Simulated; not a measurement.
# How fast a defect catches a hole: V_O in Al₂O₃

An O vacancy (V_O) in Al₂O₃ (R3̄c), in a supercell of 80 atoms. It takes up a hole and goes from charge 0 to +1, without light: the energy goes into the lattice (PBE curves).

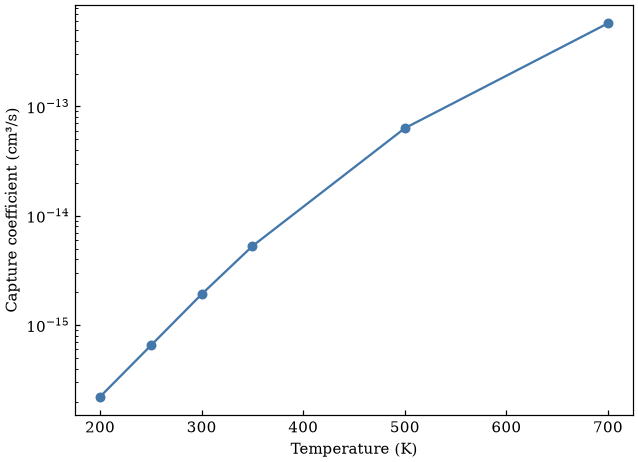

At 300 K the coefficient is 1.9 × 10⁻¹⁵ cm³/s. With 1 × 10¹⁷ such defects per cm³ a free hole would last about 0.0052 s if nothing else caught it; capture with light isn't counted. From 200 to 700 K it changes by a factor of 2600, upwards, as is usual for capture by vibrations. Only one effective coordinate of the defect is counted, no long-range polar vibration of the host. In PBE each capture sets 2.73 eV free, which goes into vibrations; as the gap is too small there, the true figure may well be larger. Such rates depend exponentially on the curves, so errors of a power of ten or more are common, and a semilocal functional misplaces the level.

Values given without a source come from calculations.

Wall times in the study that this comes from, which may hold more runs than are used here, all on 4 threads of Arm Neoverse V2, shared host:

| run | level | formula | atoms | charge | k-mesh | cutoff | runs | wall time |
| --- | --- | --- | --- | --- | --- | --- | --- | --- |
| relaxation of atoms | PBE | Al32O47 | 79 | 0 | 1×1×1 | 420 eV | 1 | 21 s |
| relaxation of atoms | PBE, spin-polarised | Al32O47 | 79 | +1 | 1×1×1 | 420 eV | 1 | 36 s |
| relaxation of atoms | PBE | Al32O47 | 79 | +2 | 1×1×1 | 420 eV | 1 | 21 s |
| relaxation of atoms | PBE | Al2O3 | 10 | 0 | 2×2×2 | 420 eV | 1 | 0.98 s |
| SCF, from a saved state | PBE | Al32O47 | 79 | 0 | 1×1×1 | 420 eV | 12 | 2.8 to 6.5 s each |
| SCF and fields at the nuclei, from a saved state | PBE, spin-polarised | Al32O47 | 79 | +1 | 1×1×1 | 420 eV | 1 | 13 s |
| SCF, from a saved state | PBE | Al32O47 | 79 | +2 | 1×1×1 | 420 eV | 1 | 3.9 s |
| SCF and bands | PBE | Al2O3 | 10 | 0 | 2×2×2 | 420 eV | 1 | 2.3 s |
| SCF, from a saved state | PBE, spin-polarised | Al32O47 | 79 | +1 | 1×1×1 | 420 eV | 9 | 5.8 to 15 s each |
| SCF | PBE | Al32O47 | 79 | 0 | 1×1×1 | 820 eV | 1 | 19 s |
| SCF, from a saved state | PBE | Al32O47 | 79 | 0 | 1×1×1 | 820 eV | 4 | 17 to 18 s each |
| SCF and bands | PBE | Al2O3 | 10 | 0 | 7×7×7 | 420 eV | 1 | 3.5 s |
| SCF and states at listed k-points, from a saved state | PBE | Al2O3 | 10 | 0 | 7×7×7 | 420 eV | 1 | 1.2 s |
| capture-carriers (post-processing) | PBE | Al32O47 | 79 | +1 | – | – | 1 | 0.3 s |

Each time is that of one step. Some steps read the files of earlier runs, which need not all be listed here.
